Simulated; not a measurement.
# H_i (bond centre, by O) (+1) in a 80-atom cell of LiTaO3 (R3c), part 2 of 2

Wanted: the geometry of H_i (bond centre, by O) at charge +1 in LiTaO3 (R3c), and the states that it brings. We take a cell of 80 host atoms with 1 H put in.

Plane-wave PAW DFT, PBEsol; relaxation and single points of a defect supercell at fixed charge in a uniform background.

So far: The structure; Relaxation, PBEsol.

### Step 2. Relaxation, PBEsol (continued)

Level of this step: plane-wave PAW DFT, PBEsol; relaxation of all atoms of a defect supercell at fixed charge in a uniform background.

Relaxation path:

| step | energy less that of the first step (eV) | largest force component (eV/Å) |
| --- | --- | --- |
| 1 | 0.0000 | 50.0228 |
| 2 | -12.1628 | 12.7141 |
| 3 | -14.6498 | 5.1362 |
| 4 | -15.7959 | 0.8120 |
| 5 | -16.0707 | 0.9186 |
| 6 | -16.2802 | 1.4287 |
| 7 | -16.5585 | 1.9799 |
| 8 | -16.9075 | 2.3924 |
| 9 | -17.2544 | 1.9855 |
| 10 | -17.6001 | 1.1310 |
| 11 | -17.8457 | 0.5318 |
| 12 | -17.9459 | 0.4820 |
| 13 | -17.9573 | 0.2705 |
| 14 | -17.9804 | 0.1568 |
| 15 | -17.9784 | 0.0965 |
| 16 | -17.9843 | 0.0274 |
| 17 | -17.9848 | 0.0104 |

Relaxation step 15 was tried and not accepted.

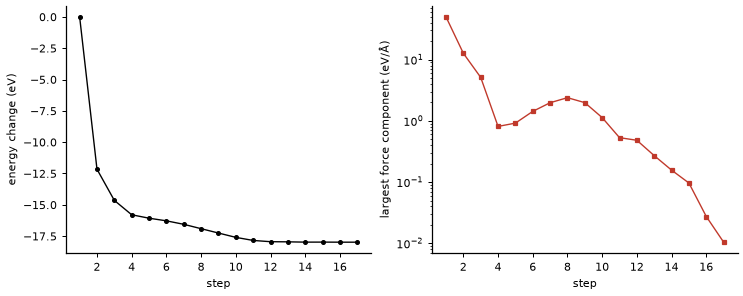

Energy and largest force along the relaxation.

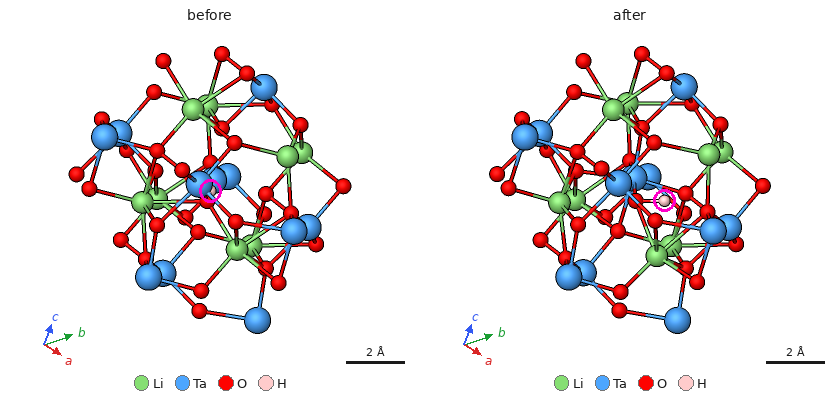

Before and after: the atoms that start within 5 Å of the centre. H81, which moves most, is ringed if it is among them.

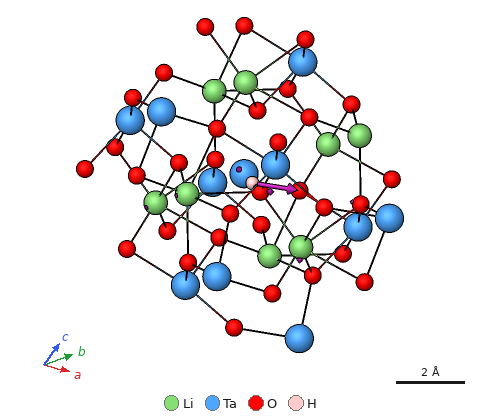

Displacements in the relaxation from the typed sites near the centre, scaled; the longest in the cell stands for 1.63 Å.

The atoms that moved most (Å, from the sites as typed, ahead of the random displacement):

| atom | dx | dy | dz | length |
| --- | --- | --- | --- | --- |
| H81 | 0.354 | 0.601 | 1.469 | 1.626 |
| O56 | -0.120 | 0.163 | 0.192 | 0.279 |
| Li42 | 0.136 | 0.168 | -0.090 | 0.234 |
| Ta3 | -0.155 | 0.003 | -0.108 | 0.189 |
| O70 | -0.003 | -0.096 | -0.118 | 0.152 |
| Li2 | 0.014 | 0.012 | -0.122 | 0.123 |
| Li51 | 0.049 | -0.055 | -0.097 | 0.122 |
| Ta54 | 0.040 | -0.068 | 0.032 | 0.085 |

The largest force component ends at 0.0104 eV/Å, within the tolerance of 0.02 eV/Å. The energy fell by 17.98 eV, counted from the randomly displaced start.

Neighbours of H81 at the end:

| atom | distance (Å) |
| --- | --- |
| O56 | 1.027 |
| O70 | 1.600 |
| Li42 | 1.961 |
| O68 | 2.350 |
| Li71 | 2.415 |
| O55 | 2.488 |
| Ta3 | 2.501 |
| Ta54 | 2.528 |
| O59 | 2.579 |

### Step 3. Single point on the relaxed structure

Defect states can disperse in a cell of this size, so the energy is taken again at a 2×2×2 shifted mesh, on the relaxed structure. This run also reports how far each state near the gap is spread.

The sampling is now a 2×2×2 shifted mesh.

qp1.point/input.yaml

```yaml
crystal:
  checkpoint: "../qp1.relax.run"
  host: checkpoint
total_charge: 1
basis:
  ecutwfc: 420
  xc_grid: 2
hamiltonian:
  xc: pbesol
kpoints:
  mp_grid: { grid: [2, 2, 2], shift: [0.5, 0.5, 0.5] }
scf:
  occupations: { method: fermi_dirac, width: 0.01 }
  max_iter: 80
output:
  forces: true
  eigenvalues: true
  charged_corrections:
    epsilon: [5.06, 5.06, 5.17]
    static_epsilon: [42.66, 42.66, 37.55]
    defect_position: [0.591548, 0.430982, 0.528446]
  eigenstates: { localisation: true }
  populations: true
  band_densities: [{ bands: [v1, v1] }, { bands: [c1, c1] }]
  write_density: true
  write_potential: true
  volumetric_format: npy
checkpoint:
  read: "../qp1.relax.run"
  write: "../qp1.point.run"
  compress: false
  write_wavefunctions: false
  write_every: 100000
```

Started as:

```console
> dft run input.yaml --threads 4 --pin off --max-ram 7536MiB --backend cpu --events-out ev --progress --plain --runs-dir out
```

Numbers of over 12 decimals in the logs are rounded to 6 here.

The program printed:

```text
[...]
crystal.checkpoint: the structure is that of <dir>, a `relax` run, at its step 17: its result, under pbesol at a charge of 1 e; 81 atoms read, 0 with a starting moment; crystal.structure_sha256 for this input is
[...]
Crystal: 81 atoms, lattice volume = 840.170 Å³
Basis set: ecut = 420 eV, 16399 PW (Γ), exchange–correlation on 150×150×150 points (8 copies of the dense FFT grid, shifted against one another)
Bands: 353, of which v1, the nominal top of the filled ones, is band 272 counted from 1 (271 counted from 0)
Symmetry: 1 space group operations
[...]
k-points: 4 of 8 (time reversal used)
[...]
Stability of the state it starts from, as read at its close in the unpolarized treatment: not read negative (Ritz values of 1 − χ₀K, real part plus size of imaginary part, from 1.2 to 1.7, by its mixing steps under no symmetry)
[...]
iter 1 solved again at ethr=4.54e-7 eV; its pass at ethr=3.10e-3 eV (dr2=2.47e-3 eV) is discarded
[...]
SCF iter   6: F=-187196.389116 eV  HF=-187196.389116 eV  |F-HF|=8.85e-9  |Δ(HF+E_count)|=   6.77e-8  Δρ=3.27e-6  dr2=9.03e-8  ethr=1.84e-11  ⟨swp⟩=8.5  Hψ=9486  notcnv=0
SCF 1 converged in 6 iterations: F = -187196.389116 eV  dr2 = 9.03e-8
[...]
SCF converged after 6 iterations
Free energy (F): -187196.389116 eV
[...]
Internal energy: -187196.389116 eV  (E = F + TS)
E sigma→0 (E₀):  -187196.389116 eV
Fermi energy:    9.612687 eV
[...]
--- Forces (eV/Å), atoms counted from 1 ---
  atom   1  Li     0.00086756    -0.00112492     0.00852131
  atom   2  Li     0.00023168     0.00013288     0.00660876
  atom   3  Ta     0.03015580     0.00531943    -0.09630013
  [... 11 atoms left out ...]
  atom  15  O     -0.01168388     0.00482023     0.04173164
  [... 21 atoms left out ...]
  atom  37  O     -0.00540931     0.00481712     0.02744291
  [... 4 atoms left out ...]
  atom  42  Li     0.00195585    -0.00249543     0.00880655
  [... 6 atoms left out ...]
  atom  49  O      0.00276219    -0.01018548     0.03662964
  [... 1 atom left out ...]
  atom  51  Li     0.00711491    -0.00068415     0.01050518
  [... 2 atoms left out ...]
  atom  54  Ta    -0.00939226     0.02045994    -0.09713693
  [... 1 atom left out ...]
  atom  56  O     -0.01218185    -0.02376425    -0.00323825
  [... 11 atoms left out ...]
  atom  68  O     -0.00194348     0.00568682     0.03653814
  [... 12 atoms left out ...]
  atom  81  H     -0.00454546     0.00590849     0.00982805
  max |Σ_I F_I| component: 2.43e-4 eV/Å
[...]
F Makov-Payne    = n/a  (the rows are of the electrons' constant alone; dft place-levels tells what screens the charge)
[...]
--- Band table (eV) ---
[...]
[... further k-points left out ...]
--- Löwdin populations: 81 sites ---
  site symbol       q [e]
     0     Li      2.2777
     1     Li      2.2776
     2     Ta     11.3179
  [... 11 atoms left out ...]
    14      O      6.7293
  [... 21 atoms left out ...]
    36      O      6.7230
  [... 4 atoms left out ...]
    41     Li      2.2715
  [... 6 atoms left out ...]
    48      O      6.7258
  [... 1 atom left out ...]
    50     Li      2.2779
  [... 2 atoms left out ...]
    53     Ta     11.3187
  [... 1 atom left out ...]
    55      O      6.7297
  [... 11 atoms left out ...]
    67      O      6.7272
  [... 12 atoms left out ...]
    80      H      0.6586
  spilling = 0.005269 (of n_electrons = 544.000000)
--- Band densities, each state counted as filled ---
  window                                       electrons  max residual (eV)  cut levels
  bands: [v1, v1]                               2.000000             2.6e-9           0
  bands: [c1, c1]                               2.000000             3.9e-5           0
```

The job ended after 1.8 min (4 threads of Arm Neoverse V1, shared host; peak memory 5 GiB; 7 min of CPU time).

Reading the cycles: dr2 is the Hartree energy of the density residual (eV), the measure of convergence; HF is the Harris–Foulkes estimate of the energy, which meets the free energy F at convergence.

Under PBEsol at a 2×2×2 shifted mesh the largest force component on this structure is 0.12 eV/Å, so it isn't at rest in these settings.

States next to the filling edge at the first k-point, on the run's own zero (eigenstates.tsv). The participation number counts the atoms that a state is spread over, of 81; bands count from 0.

| spin | band | energy (eV) | occupation | participation | largest share on | share |
| --- | --- | --- | --- | --- | --- | --- |
| both | 266 | 7.503 | 2.00 | 37.7 | O15 | 0.05 |
| both | 267 | 7.516 | 2.00 | 45.3 | O19 | 0.04 |
| both | 268 | 7.532 | 2.00 | 38.9 | O57 | 0.05 |
| both | 269 | 7.542 | 2.00 | 34.6 | O6 | 0.05 |
| both | 270 | 7.634 | 2.00 | 46.0 | O76 | 0.03 |
| both | 271 | 7.663 | 2.00 | 49.3 | O59 | 0.03 |
| both | 272 | 11.563 | 0.00 | 20.2 | Ta3 | 0.12 |
| both | 273 | 11.623 | 0.00 | 20.8 | Ta3 | 0.12 |
| both | 274 | 11.698 | 0.00 | 25.5 | Ta33 | 0.09 |
| both | 275 | 11.730 | 0.00 | 29.0 | Ta14 | 0.07 |
| both | 276 | 11.760 | 0.00 | 25.4 | Ta4 | 0.07 |

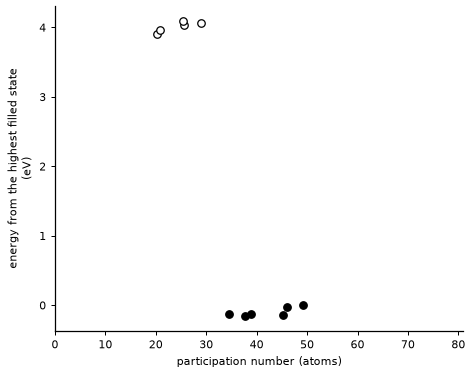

States next to the filling edge at the first k-point: energy against spread. Filled marks are occupied, open marks empty.

Under PBEsol at the first k-point of a 2×2×2 shifted mesh, the highest filled state is spread over 49 of 81 atoms, and the lowest empty one, 3.90 eV above it, is spread over 20 of 81 atoms.

Valence electrons by atom (Löwdin), nearest atoms first, with the excess over far atoms of the same element, which can also hold differences between inequivalent host sites (the log counts sites from 0):

| atom | distance from the centre (Å) | electrons | excess |
| --- | --- | --- | --- |
| O56 | 0.97 | 6.730 | 0.003 |
| Ta3 | 1.15 | 11.318 | -0.002 |
| H81 | 1.63 | 0.659 | - |
| O15 | 2.23 | 6.729 | 0.003 |
| O68 | 2.25 | 6.727 | 0.001 |
| O37 | 2.27 | 6.723 | -0.003 |
| O49 | 2.28 | 6.726 | -0.001 |
| Li51 | 2.62 | 2.278 | -0.001 |

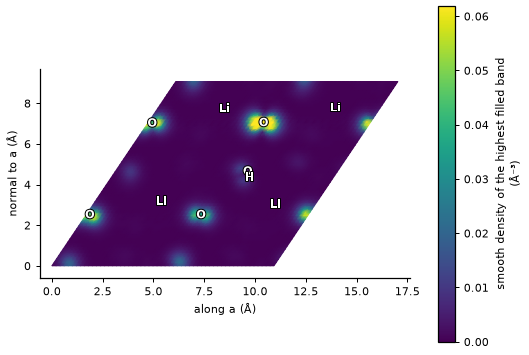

Smooth density of the highest filled band in the ac plane at fractional y = 0.431, through the centre, with atoms of Li and O and H within 0.45 Å of it.

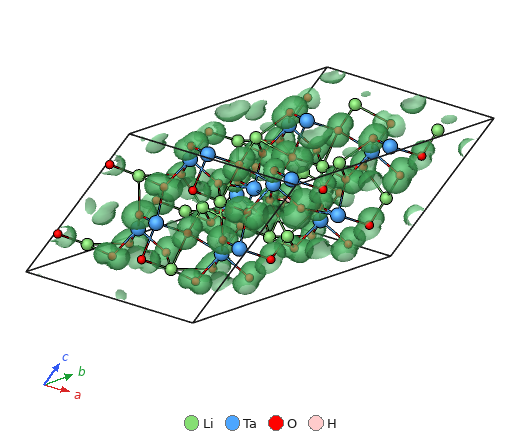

Surface of smooth density of the highest filled band = 0.0057 Å⁻³, which holds about 70 % of the integral of its size. H lies hidden behind other atoms in this view.

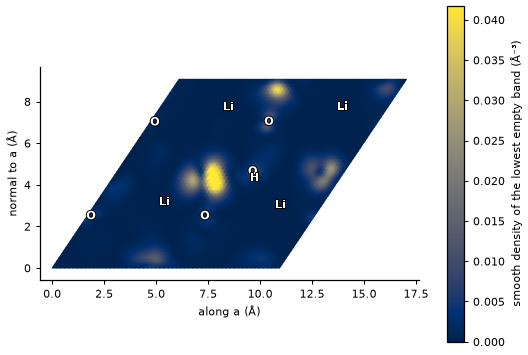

Smooth density of the lowest empty band in the ac plane at fractional y = 0.431, through the centre, with atoms of Li and O and H within 0.45 Å of it.

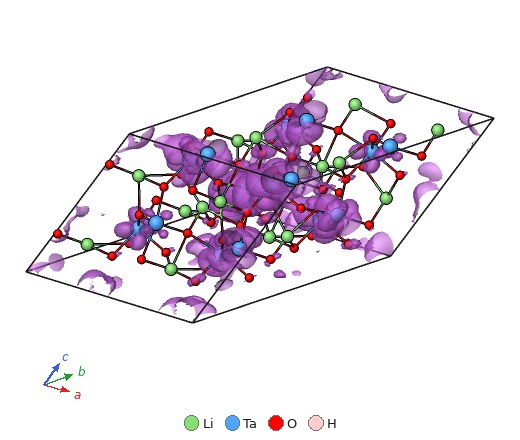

Surface of smooth density of the lowest empty band = 0.0053 Å⁻³, which holds about 70 % of the integral of its size. H lies hidden behind other atoms in this view.

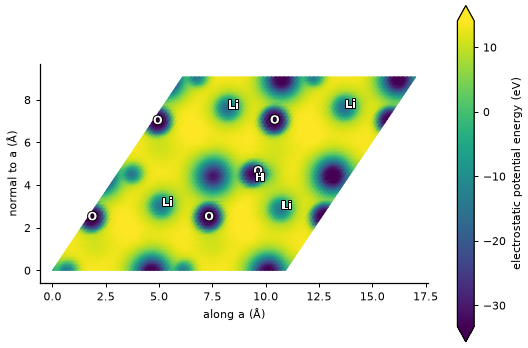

Electrostatic potential energy in the ac plane at fractional y = 0.431, through the centre, with atoms of Li and O and H within 0.45 Å of it. With pseudopotentials it is smooth inside the atoms' cores, unlike the true potential.

From the caveats of place-levels on the PBEsol run of this state at a 2×2×2 shifted mesh, each cut to its opening words:

- charge +1: it parts from the run at its places by a charge that spreads by about 3.4 Å along one vector (1.5 Å or more is wide), by its potential at epsilon [5.06, 5.06, [...]
- charge +1: its displacements don't fall off away from the defect: farther atoms stand 0.041 Å off the host's places

### Step 4. Summary of results

```json
{
  "charge": "+1",
  "total moment": "none, the run has no spin polarisation",
  "energy gained in the first finished relaxation of this state as set up": "17.98 eV, from the start as set up",
  "largest displacement from the places given at the start": "1.63 Å",
  "neighbours of H81": "O 1.03, O 1.60, Li 1.96, O 2.35, Li 2.41, O 2.49, Ta 2.50, Ta 2.53 Å",
  "highest filled state at the first k-point": "spread over 49 of 81 atoms",
  "lowest empty state at the first k-point": "3.90 eV above it, spread over 20 of 81 atoms"
}
```

What this shows: At charge +1 the cell relaxes by 17.98 eV from its start (a figure that depends in part on that start) in its first finished relaxation; after the last one (PBEsol) atoms stand up to 1.63 Å from the places given at the start; at the first k-point the highest filled state is spread over 49 of 81 atoms and the lowest empty one lies 3.90 eV above it. place-levels (PBEsol) holds charge +1 at 0 μB, and puts (+1/0) at 3.74 eV above the valence top, with a gap of 3.85 eV. The energy fell by 17.985 eV from the randomly displaced start; against the sites as typed, H81 ends farthest off, by 1.63 Å. H81 ends 1.63 Å from where it was put, so the defect's name tells the start alone. Against a neutral run at the same places, place-levels reads the difference in charge as wide (3.44 Å where it is widest against the cell, wide from 1.47 Å); the carrier so read can be that of either run. What this leaves open: PBEsol makes the gap too small and tends to spread out bound carriers; spin–orbit coupling, which can matter with heavy atoms, is left out; force components of up to 0.12 eV/Å remain in a run at the final settings.

[Logs are printed without paths, hosts, clocks, repeated set-up lines and the standing remarks that a program may print on its own settings, such as how far it seeks lower states.]

[Hosts, paths, dates, database ids (printed as entryN), source tags and the programs' standing remarks are cut or masked in the printed files.]

[A defect's name tells the site on which it was built; relaxed atoms can leave that site.]

[For some hosts the program warned that the k-mesh of the response run may be too coarse for force constants and the static dielectric constant; such warnings are not shown here.]
